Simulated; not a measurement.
# Charge state 0 of F_i (4-fold void) in KPF6 (R-3)

Wanted: the geometry of F_i (4-fold void) at charge 0 in KPF6 (R-3), and the states that it brings. We take a cell of 64 host atoms with 1 F put in.

Method: plane-wave PAW DFT, PBEsol; relaxation and single points of a defect supercell.

**1. Starting point**

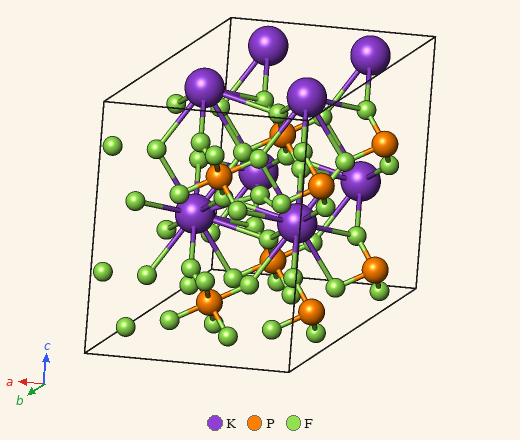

The cell as given, from a free direction (potassium purple, phosphorus orange, fluorine green). Bonds to atoms that aren't drawn are left out.

The cell holds 65 atoms: 8 K, 8 P and 49 F. Its edges and angles: a = 9.665 Å, b = 9.665 Å, c = 9.665 Å, α = 98.2°, β = 98.2°, γ = 98.2°. It derives from KPF6 (space group R-3). Nearest the centre at fractional (0.475, 0.191, 0.326): F65 at 0.00 Å, F7 at 1.87 Å, F37 at 1.87 Å, F8 at 1.96 Å, F36 at 1.98 Å, K1 at 2.37 Å, P42 at 2.68 Å, F14 at 2.83 Å.

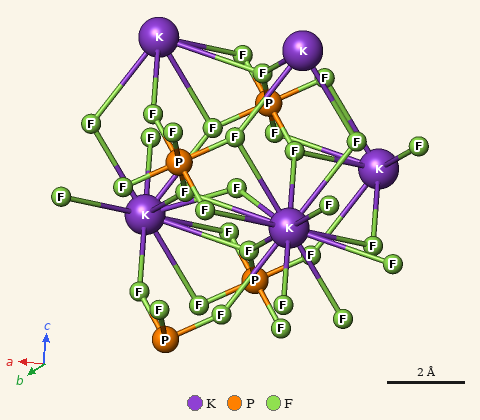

The atoms within 5 Å of the centre.

Coordinates:

```xyz
65
Lattice="7.3059 4.2181 4.7174 -7.3059 4.2181 4.7174 0.0000 -8.4361 4.7174" Properties=species:S:1:pos:R:3 pbc="T T T"
K     0.0000    0.0000    3.5380
P     0.0000    0.0000    0.0000
F    -2.4695    1.5192    3.3042
F    -0.0809   -2.8983    3.3042
F    -2.5505   -1.3791    3.7719
F     0.0809    2.8983    3.7719
F     2.4695   -1.5192    3.7719
F     2.5505    1.3791    3.3042
K     0.0000   -4.2181    5.8967
P     0.0000   -4.2181    2.3587
F    -2.4695   -2.6988    5.6629
F    -0.0809   -7.1163    5.6629
F    -2.5505   -5.5971    6.1306
F     0.0809   -1.3198    6.1306
F     2.4695   -5.7373    6.1306
F     2.5505   -2.8390    5.6629
K    -3.6529    2.1090    5.8967
P    -3.6529    2.1090    2.3587
F    -6.1225    3.6283    5.6629
F    -3.7339   -0.7893    5.6629
F    -6.2034    0.7300    6.1306
F    -3.5720    5.0073    6.1306
F    -1.1834    0.5898    6.1306
F    -1.1025    3.4881    5.6629
K    -3.6529   -2.1090    8.2554
P    -3.6529   -2.1090    4.7174
F    -6.1225   -0.5898    8.0216
F    -3.7339   -5.0073    8.0216
F    -6.2034   -3.4881    8.4893
F    -3.5720    0.7893    8.4893
F    -1.1834   -3.6283    8.4893
F    -1.1025   -0.7300    8.0216
K     3.6529    2.1090    5.8967
P     3.6529    2.1090    2.3587
F     1.1834    3.6283    5.6629
F     3.5720   -0.7893    5.6629
F     1.1025    0.7300    6.1306
F     3.7339    5.0073    6.1306
F     6.1225    0.5898    6.1306
F     6.2034    3.4881    5.6629
K     3.6529   -2.1090    8.2554
P     3.6529   -2.1090    4.7174
F     1.1834   -0.5898    8.0216
F     3.5720   -5.0073    8.0216
F     1.1025   -3.4881    8.4893
F     3.7339    0.7893    8.4893
F     6.1225   -3.6283    8.4893
F     6.2034   -0.7300    8.0216
K     0.0000    4.2181    8.2554
P     0.0000    4.2181    4.7174
F    -2.4695    5.7373    8.0216
F    -0.0809    1.3198    8.0216
F    -2.5505    2.8390    8.4893
F     0.0809    7.1163    8.4893
F     2.4695    2.6988    8.4893
F     2.5505    5.5971    8.0216
K     0.0000    0.0000   10.6141
P     0.0000    0.0000    7.0761
F    -2.4695    1.5192   10.3803
F    -0.0809   -2.8983   10.3803
F    -2.5505   -1.3791   10.8480
F     0.0809    2.8983   10.8480
F     2.4695   -1.5192   10.8480
F     2.5505    1.3791   10.3803
F     2.0766    0.0642    4.6821
```

Known beforehand: the electronic dielectric constant, (1.88, 1.88, 1.92), and the static one, (7.64, 7.64, 5.17), from a response run on this crystal (DFPT, PBEsol) at that run's own cell.

The cell's shortest repeat is 9.7 Å.

The run is spin-polarised, with the moment locked to 1 μB.

**2. Relaxation, PBEsol**

Each atom starts 0.05 Å or so off its site in a random direction. Forces are taken at one point at (¼, ¼, ¼). The electron count is odd, so at least one spin is unpaired; this run locks the moment at 1 μB.

q0_M1.relax/input.yaml reads:

```yaml
crystal:
  lattice:
    - [3.6529428, 2.10902751, 2.35869569]
    - [-3.6529428, 2.10902751, 2.35869569]
    - [0.0, -4.21805502, 2.35869569]
  atoms:
    - { symbol: K, position: [0.5, 0.5, 0.5] }
    - { symbol: P, position: [0.0, 0.0, 0.0] }
    - { symbol: F, position: [0.24899505, 0.92503078, 0.2268398] }
    - { symbol: F, position: [0.2268398, 0.24899505, 0.92503078] }
    - { symbol: F, position: [0.07496922, 0.7731602, 0.75100495] }
    - { symbol: F, position: [0.7731602, 0.75100495, 0.07496922] }
    - { symbol: F, position: [0.75100495, 0.07496922, 0.7731602] }
    - { symbol: F, position: [0.92503078, 0.2268398, 0.24899505] }
  supercell: [2, 2, 2]
  defects:
    - { interstitial: { symbol: F, position: [0.475497, 0.191254, 0.325764] } }
basis:
  ecutwfc: 420
  xc_grid: 2
hamiltonian:
  xc: pbesol
kpoints:
  mp_grid: { grid: [1, 1, 1], shift: [0.25, 0.25, 0.25] }
magnetization:
  spin_polarized: true
  initial_magnetization: 1
  spin_locking: { lock_magnetization: hard }
scf:
  occupations: { method: fixed }
  max_iter: 100
output:
  forces: true
  charged_corrections: { epsilon: [1.88, 1.88, 1.92], static_epsilon: [7.64, 7.64, 5.17] }
relax:
  f_tol: 0.02
  max_steps: 80
  random_displacement: { amplitude: 0.05, seed: 4638 }
checkpoint:
  write: "../q0_M1.relax.run"
  compress: false
  write_wavefunctions: true
  write_every: 100000
```

Run with:

```bash
$ dft run input.yaml --threads 4 --pin off --max-ram 7536MiB --backend cpu --events-out ev --progress --plain --runs-dir out
```

Numbers of over 12 decimals in the logs are rounded to 6 here.

What it wrote:

```text
[... repeated set-up lines and file paths are left out, and long positions are rounded to six places ...]
Engine: dft, aarch64-unknown-linux-gnu
Pseudopotentials: kind: paw
Pseudopotential: K, paw, valence charge 9, recommended cutoff 420 eV (normal), K.paw
Pseudopotential: P, paw, valence charge 5, recommended cutoff 420 eV (normal), P.paw
Pseudopotential: F, paw, valence charge 7, recommended cutoff 420 eV (normal), F.paw
Functional definition: PBEsol
  exchange = pbesol_x
  correlation = pbesol_c
Crystal: 65 atoms, lattice volume = 872.245 Å³
Basis set: ecut = 420 eV, 17013 PW (Γ), exchange–correlation on 144×144×144 points (8 copies of the dense FFT grid, shifted against one another)
Bands: 293, of which v1, the nominal top of the filled ones, is band 228 counted from 1 (227 counted from 0)
Symmetry: 1 space group operations
k-points: 1
Non-local potential: K, projectors of the file, l = 0: 3, l = 1: 2, l = 2: 2
Non-local potential: P, projectors of the file, l = 0: 2, l = 1: 2, l = 2: 2
Non-local potential: F, projectors of the file, l = 0: 2, l = 1: 2, l = 2: 1
PAW form: soft (Blöchl's): semilocal exchange-correlation on the pseudo side does not see the compensation charge
PAW frozen core: K, regenerated for the run's functional, and the local potential with it (the file was generated under x = pbe(κ = 0.804, μ = 0.219515), c = pbe(β = 0.066725))
PAW frozen core: P, regenerated for the run's functional, and the local potential with it (the file was generated under x = pbe(κ = 0.804, μ = 0.219515), c = pbe(β = 0.066725))
PAW frozen core: F, regenerated for the run's functional, and the local potential with it (the file was generated under x = pbe(κ = 0.804, μ = 0.219515), c = pbe(β = 0.066725))
PAW one-centre angular grid: K, 110 points (default); XC on 64 Gauss nodes
PAW one-centre angular grid: P, 110 points (default); XC on 64 Gauss nodes
PAW one-centre angular grid: F, 110 points (default); XC on 64 Gauss nodes
Initial density: superposition of atomic densities (chi_scale 0.1, normalization cell, long waves kept (reshape's long-wave potential 0.15 eV rms))
Starting moments: Σ|m| = 1 μB on 65 of 65 sites
Initial wavefunctions: pseudopotential atomic-orbital guess
Functional: x = pbesol(κ = 0.804, μ = 0.123457), c = pbesol(β = 0.046)
SCF iter   1: F=—  HF=-57339.544166 eV  |F-HF|=—  |Δ(HF+E_count)|=         —  Δρ=4.06e-2 (↑3.60e-2 ↓4.06e-2)  dr2=6.31e1  dr2_m=1.19e0  M=1.000 μB ∫|m|=1.074 μB  β_m=0.30  ethr=3.10e-3  ⟨swp⟩=14.0  Hψ=2100  notcnv=0  defer=128
preconditioner: auto → Resta (q_TF=auto, 2.448 Å⁻¹)  ε∞=3.2  [insulator: Δε(μ)=1.257 eV  Ē_g=17.696 eV  n_scr=212 (ndim 8)  ℏωp=26.3 eV  f_vac=0.080  ε∞_Penn≈3.2]
spin=Collinear: Resta preconditioning applied to the charge; magnetization (m = ρ↑ − ρ↓) channel mixes plain (no charge-response kernel on spin).
SCF iter   2: F=—  HF=-57325.078970 eV  |F-HF|=—  |Δ(HF+E_count)|=    1.45e1  Δρ=2.79e-2 (↑2.53e-2 ↓2.79e-2)  dr2=3.11e1  dr2_m=6.64e-1  M=1.000 μB ∫|m|=1.069 μB  β_m=0.63  ethr=3.10e-3  ⟨swp⟩=6.0  Hψ=1095  notcnv=0  defer=126
SCF iter   3: F=—  HF=-57310.926845 eV  |F-HF|=—  |Δ(HF+E_count)|=    1.42e1  Δρ=6.51e-3 (↑5.44e-3 ↓6.51e-3)  dr2=1.50e0  dr2_m=1.95e-2  M=1.000 μB ∫|m|=1.097 μB  β_m=0.79  ethr=3.10e-3  ⟨swp⟩=7.5  Hψ=1068  notcnv=0  defer=123
SCF iter   4: F=—  HF=-57310.497987 eV  |F-HF|=—  |Δ(HF+E_count)|=   4.29e-1  Δρ=4.75e-3 (↑4.34e-3 ↓4.75e-3)  dr2=4.64e-1  dr2_m=6.25e-3  M=1.000 μB ∫|m|=1.091 μB  β_m=0.72  ethr=3.29e-4  ⟨swp⟩=5.0  Hψ=1085  notcnv=0  defer=127
SCF iter   5: F=—  HF=-57310.383287 eV  |F-HF|=—  |Δ(HF+E_count)|=   1.15e-1  Δρ=1.11e-3 (↑9.31e-4 ↓1.11e-3)  dr2=2.39e-2  dr2_m=3.51e-4  M=1.000 μB ∫|m|=1.086 μB  β_m=0.77  ethr=1.02e-4  ⟨swp⟩=4.0  Hψ=1050  notcnv=0  defer=127
SCF iter   6: F=—  HF=-57310.393169 eV  |F-HF|=—  |Δ(HF+E_count)|=   9.88e-3  Δρ=9.82e-4 (↑6.51e-4 ↓9.82e-4)  dr2=1.34e-2  dr2_m=6.01e-4  M=1.000 μB ∫|m|=1.084 μB  β_m=0.68  ethr=5.25e-6  ⟨swp⟩=4.0  Hψ=1136  notcnv=0  defer=127
SCF iter   7: F=—  HF=-57310.392483 eV  |F-HF|=—  |Δ(HF+E_count)|=   6.86e-4  Δρ=1.66e-4 (↑1.42e-4 ↓1.66e-4)  dr2=6.44e-4  dr2_m=8.23e-6  M=1.000 μB ∫|m|=1.083 μB  β_m=0.73  ethr=2.94e-6  ⟨swp⟩=3.0  Hψ=923  notcnv=0  defer=127
SCF iter   8: F=—  HF=-57310.394994 eV  |F-HF|=—  |Δ(HF+E_count)|=   2.51e-3  Δρ=8.21e-5 (↑6.62e-5 ↓8.21e-5)  dr2=1.18e-4  dr2_m=3.01e-6  M=1.000 μB ∫|m|=1.083 μB  β_m=0.69  ethr=1.42e-7  ⟨swp⟩=2.5  Hψ=1096  notcnv=0  defer=127
SCF iter   9: F=—  HF=-57310.395039 eV  |F-HF|=—  |Δ(HF+E_count)|=   4.45e-5  Δρ=2.61e-5 (↑2.38e-5 ↓2.61e-5)  dr2=1.41e-5  dr2_m=9.93e-8  M=1.000 μB ∫|m|=1.083 μB  β_m=0.76  ethr=2.58e-8  ⟨swp⟩=2.0  Hψ=910  notcnv=0  defer=127
SCF iter  10: F=-57310.395057 eV  HF=-57310.395057 eV  |F-HF|=3.61e-7  |Δ(HF+E_count)|=   1.83e-5  Δρ=1.26e-5 (↑9.87e-6 ↓1.26e-5)  dr2=2.69e-6  dr2_m=6.61e-8  M=1.000 μB ∫|m|=1.083 μB  ethr=2.20e-9  ⟨swp⟩=4.0  Hψ=1650  notcnv=0
SCF 1 converged in 10 iterations: F = -57310.395057 eV  dr2 = 2.69e-6
  greatest PAW one-centre occupation: 0.987 electrons in one spin orbital (limit 2), on the K atom at site 0 (counted from 0), in its partial waves of l = 0
relax step   1: F+E_penalty+E_count = -57310.39505650 eV  Δ(F+E_penalty+E_count) = +0.000e0 eV  max|allowed force component| = 3.503e0 eV/Å  Δτ_max = 0.0000 Å  (10 SCF iters, dr2 threshold 1.00e-5 eV, accepted)
[... the SCF cycles and remarks between the steps are left out from here to the last step ...]
relax step   2: F+E_penalty+E_count = -57312.61086456 eV  Δ(F+E_penalty+E_count) = -2.216e0 eV  max|allowed force component| = 2.453e0 eV/Å  Δτ_max = 0.1931 Å  (7 SCF iters, dr2 threshold 1.00e-4 eV, accepted)
relax step   3: F+E_penalty+E_count = -57313.59089178 eV  Δ(F+E_penalty+E_count) = -9.800e-1 eV  max|allowed force component| = 9.881e-1 eV/Å  Δτ_max = 0.1947 Å  (7 SCF iters, dr2 threshold 1.00e-4 eV, accepted)
relax step   4: F+E_penalty+E_count = -57313.74917730 eV  Δ(F+E_penalty+E_count) = -1.583e-1 eV  max|allowed force component| = 6.035e-1 eV/Å  Δτ_max = 0.1614 Å  (7 SCF iters, dr2 threshold 1.00e-4 eV, accepted)
relax step   5: F+E_penalty+E_count = -57313.82662764 eV  Δ(F+E_penalty+E_count) = -7.745e-2 eV  max|allowed force component| = 1.748e-1 eV/Å  Δτ_max = 0.1521 Å  (7 SCF iters, dr2 threshold 5.91e-5 eV, accepted)
relax step   6: F+E_penalty+E_count = -57313.83116577 eV  Δ(F+E_penalty+E_count) = -4.538e-3 eV  max|allowed force component| = 2.654e-1 eV/Å  Δτ_max = 0.2000 Å  (9 SCF iters, dr2 threshold 2.56e-6 eV, accepted)
[...]
relax step  19: F+E_penalty+E_count = -57313.92201839 eV  Δ(F+E_penalty+E_count) = -3.034e-2 eV  max|allowed force component| = 2.114e-1 eV/Å  Δτ_max = 0.1916 Å  (9 SCF iters, dr2 threshold 4.43e-6 eV, accepted)
relax step  20: F+E_penalty+E_count = -57313.94988163 eV  Δ(F+E_penalty+E_count) = -2.786e-2 eV  max|allowed force component| = 3.978e-1 eV/Å  Δτ_max = 0.1953 Å  (8 SCF iters, dr2 threshold 1.96e-5 eV, accepted)
relax step  21: F+E_penalty+E_count = -57313.97377358 eV  Δ(F+E_penalty+E_count) = -2.389e-2 eV  max|allowed force component| = 3.828e-1 eV/Å  Δτ_max = 0.1373 Å  (7 SCF iters, dr2 threshold 1.00e-4 eV, accepted)
relax step  22: F+E_penalty+E_count = -57313.98707215 eV  Δ(F+E_penalty+E_count) = -1.330e-2 eV  max|allowed force component| = 3.847e-1 eV/Å  Δτ_max = 0.2000 Å  (6 SCF iters, dr2 threshold 1.00e-4 eV, accepted)
relax step  23: F+E_penalty+E_count = -57313.94614534 eV  Δ(F+E_penalty+E_count) = +4.093e-2 eV  max|allowed force component| = 4.040e-1 eV/Å  Δτ_max = 0.2000 Å  (7 SCF iters, dr2 threshold 1.00e-4 eV, rejected (line search))
relax step  24: F+E_penalty+E_count = -57314.01619792 eV  Δ(F+E_penalty+E_count) = -2.913e-2 eV  max|allowed force component| = 8.935e-2 eV/Å  Δτ_max = 0.1000 Å  (11 SCF iters, accepted)
relax step  25: F+E_penalty+E_count = -57314.01937007 eV  Δ(F+E_penalty+E_count) = -3.172e-3 eV  max|allowed force component| = 4.724e-2 eV/Å  Δτ_max = 0.0657 Å  (8 SCF iters, dr2 threshold 4.99e-7 eV, accepted)
relax step  26: F+E_penalty+E_count = -57314.02074135 eV  Δ(F+E_penalty+E_count) = -1.371e-3 eV  max|allowed force component| = 4.996e-2 eV/Å  Δτ_max = 0.0393 Å  (8 SCF iters, accepted)
relax step  27: F+E_penalty+E_count = -57314.02145713 eV  Δ(F+E_penalty+E_count) = -7.158e-4 eV  max|allowed force component| = 4.551e-2 eV/Å  Δτ_max = 0.0328 Å  (7 SCF iters, dr2 threshold 6.98e-7 eV, accepted)
relax step  28: F+E_penalty+E_count = -57314.02189983 eV  Δ(F+E_penalty+E_count) = -4.427e-4 eV  max|allowed force component| = 3.121e-2 eV/Å  Δτ_max = 0.0258 Å  (6 SCF iters, dr2 threshold 1.72e-6 eV, accepted)
relax step  29: F+E_penalty+E_count = -57314.02227256 eV  Δ(F+E_penalty+E_count) = -3.727e-4 eV  max|allowed force component| = 3.002e-2 eV/Å  Δτ_max = 0.0297 Å  (7 SCF iters, dr2 threshold 4.58e-7 eV, accepted)
relax step  30: F+E_penalty+E_count = -57314.02251069 eV  Δ(F+E_penalty+E_count) = -2.381e-4 eV  max|allowed force component| = 2.840e-2 eV/Å  Δτ_max = 0.0256 Å  (7 SCF iters, dr2 threshold 4.24e-7 eV, accepted)
relax step  31: F+E_penalty+E_count = -57314.02270213 eV  Δ(F+E_penalty+E_count) = -1.914e-4 eV  max|allowed force component| = 2.748e-2 eV/Å  Δτ_max = 0.0223 Å  (6 SCF iters, dr2 threshold 7.22e-7 eV, accepted)
relax step  32: F+E_penalty+E_count = -57314.02285911 eV  Δ(F+E_penalty+E_count) = -1.570e-4 eV  max|allowed force component| = 2.366e-2 eV/Å  Δτ_max = 0.0093 Å  (6 SCF iters, dr2 threshold 6.76e-7 eV, accepted)
relax step  33: F+E_penalty+E_count = -57314.02295266 eV  Δ(F+E_penalty+E_count) = -9.355e-5 eV  max|allowed force component| = 1.341e-2 eV/Å  Δτ_max = 0.0118 Å  (6 SCF iters, dr2 threshold 4.15e-7 eV, accepted)
iter 1 solved again at ethr=6.73e-11 eV; its pass at ethr=3.10e-3 eV (dr2=3.06e-7 eV) is discarded
SCF iter   1: F=—  HF=-57314.022953 eV  |F-HF|=—  |Δ(HF+E_count)|=         —  Δρ=4.27e-6 (↑2.94e-6 ↓4.27e-6)  dr2=3.06e-7  dr2_m=1.40e-8  M=1.000 μB ∫|m|=1.088 μB  β_m=0.30  ethr=6.73e-11  ⟨swp⟩=1.0  Hψ=1352  notcnv=0  defer=118
SCF iter   2: F=-57314.022953 eV  HF=-57314.022953 eV  |F-HF|=5.50e-8  |Δ(HF+E_count)|=   2.06e-9  Δρ=1.94e-6 (↑1.64e-6 ↓1.94e-6)  dr2=9.71e-8  dr2_m=3.20e-9  M=1.000 μB ∫|m|=1.088 μB  ethr=2.20e-11  ⟨swp⟩=2.0  Hψ=1693  notcnv=0
SCF 34 converged in 2 iterations: F = -57314.022953 eV  dr2 = 9.71e-8
relax step  34: F+E_penalty+E_count = -57314.02295278 eV  Δ(F+E_penalty+E_count) = -1.175e-7 eV  max|allowed force component| = 1.339e-2 eV/Å  Δτ_max = 0.0000 Å  (2 SCF iters, accepted)
NSCF: frozen V_eff on 1 k-points
the band table was solved once a step of the walk had ended and its energy, with any forces and stress, was formed, with the checks that follow a solve (2705 applications of the Hamiltonian). They found nothing against the state; [...]
SCF converged after 2 iterations
Magnetization: 1.0000 μB (228.0000 up, 227.0000 down)
Absolute magnetization: 1.0896 μB (∫|ρ↑−ρ↓|, with the PAW one-centre terms)
Spin contamination: 0.0017 ħ² per cell (⟨S²⟩ above its minimum at these occupations)
Per-site moments (μB) at R_I (Å): [(-0.000646609, 1.054807), (-2.5047675056464038e-6, 0.668194), (-2.6593799982193097e-7, 0.670686), [... 62 left out ...]
Free energy (F): -57314.022953 eV
Harris-Foulkes:  -57314.022953 eV  (|F-HF|=5.50e-8)
Internal energy: -57314.022953 eV  (E = F + TS)
E sigma→0 (E₀):  -57314.022953 eV
Fermi energy:    0.762162 (↑ 0.534346, ↓ 0.762162) eV
--- Per-component energies (eV) ---
  E_band       = -3494.551120
  E_kinetic    = 12819.878901
  E_local      = -38462.069140  (includes V_loc(G=0)·N_el)
  E_nonlocal   = 3945.794573
  E_hartree    = 14258.847810
  E_xc         = -5427.598699
  E_vxc        = -6789.270691  (∫ρ·V_xc dr)
  E_paw        = -20018.770590  (= ΣΔE_a)
  E_vpaw       = -3526.680586  (= ΣTr[D̂ρ^β])
  E_aug_tail   = 0.101071  (compensation charges beyond the density's cutoff)
  E_ewald      = -24433.518419
  E_core_change = 3.311539  (= ΣΔE_core)
  E_smearing   = -0.000000  (= −TS)
  E_closure    = -0.000000  (closes the sum)
  Σ components = -57314.022953   (vs F -57314.022953, Δ=0.00e0)
--- Forces (eV/Å), atoms counted from 1 ---
  atom   1  K      0.00175631     0.00015234    -0.00042046
  atom   2  P      0.00299634    -0.00683933     0.00364892
  [... 4 atoms left out ...]
  atom   7  F      0.00072518    -0.00117342     0.00079257
  atom   8  F      0.00043538    -0.00151820     0.00487026
  [... 5 atoms left out ...]
  atom  14  F     -0.00041746     0.00069639    -0.00434615
  [... 1 atom left out ...]
  atom  16  F     -0.00027281    -0.00101175    -0.00026410
  [... 16 atoms left out ...]
  atom  33  K     -0.00109662    -0.00038045    -0.00064058
  [... 2 atoms left out ...]
  atom  36  F     -0.00049011    -0.00016463     0.00006132
  atom  37  F     -0.00112357    -0.00469530    -0.00004468
  [... 4 atoms left out ...]
  atom  42  P     -0.00123797     0.00514535     0.00367534
  [... 22 atoms left out ...]
  atom  65  F     -0.00052900     0.00122854    -0.00283195
  max |Σ_I F_I| component: 2.24e-4 eV/Å
--- Band table (eV) ---
  k-point 0 ↑: bands = ["-25.0141", "-25.0108", "-24.9947", "-24.9911", [... 285 left out ...] "13.7757", "13.7935", "13.8866", "13.9248"]
  k-point 0 ↓: bands = ["-25.0141", "-25.0108", "-24.9947", "-24.9911", [... 285 left out ...] "13.7797", "13.7967", "13.8912", "13.9266"]
--- Relaxed structure (34 steps of the walk, 32 accepted, 0 SCFs on fresh bases) ---
  F+E_penalty+E_count = -57314.02295278 eV   max|allowed force component| = 1.339e-2 eV/Å
  atoms:
    - { symbol: K, position: [0.236255, 0.255900, 0.256023] }
    - { symbol: P, position: [-0.004181, 0.002311, 0.004144] }
    [... 4 atoms left out ...]
    - { symbol: F, position: [0.375472, 0.034238, 0.393341] }
    - { symbol: F, position: [0.400116, 0.075053, 0.099963] }
    [... 5 atoms left out ...]
    - { symbol: F, position: [0.414672, 0.368096, 0.526054] }
    [... 1 atom left out ...]
    - { symbol: F, position: [0.461204, 0.110607, 0.631067] }
    [... 16 atoms left out ...]
    - { symbol: K, position: [0.761762, 0.243051, 0.245014] }
    [... 2 atoms left out ...]
    - { symbol: F, position: [0.613940, 0.123585, 0.471483] }
    - { symbol: F, position: [0.597690, 0.423395, 0.401224] }
    [... 4 atoms left out ...]
    - { symbol: P, position: [0.500481, -0.001721, 0.506336] }
    [... 22 atoms left out ...]
    - { symbol: F, position: [0.498989, 0.249045, 0.250878] }
```

Wall time 14 min (4 threads of Arm Neoverse V1, shared host); peak memory 2.9 GiB.

(Part 1 of 2 ends here.)

[Logs are printed without paths, hosts, clocks, repeated set-up lines and the standing remarks that a program may print on its own settings, such as how far it seeks lower states.]

[Hosts, paths, dates, database ids (printed as entryN), source tags and the programs' standing remarks are cut or masked in the printed files.]

[A defect's name tells the site on which it was built; relaxed atoms can leave that site.]

[For some hosts the program warned that the k-mesh of the response run may be too coarse for force constants and the static dielectric constant; such warnings are not shown here.]
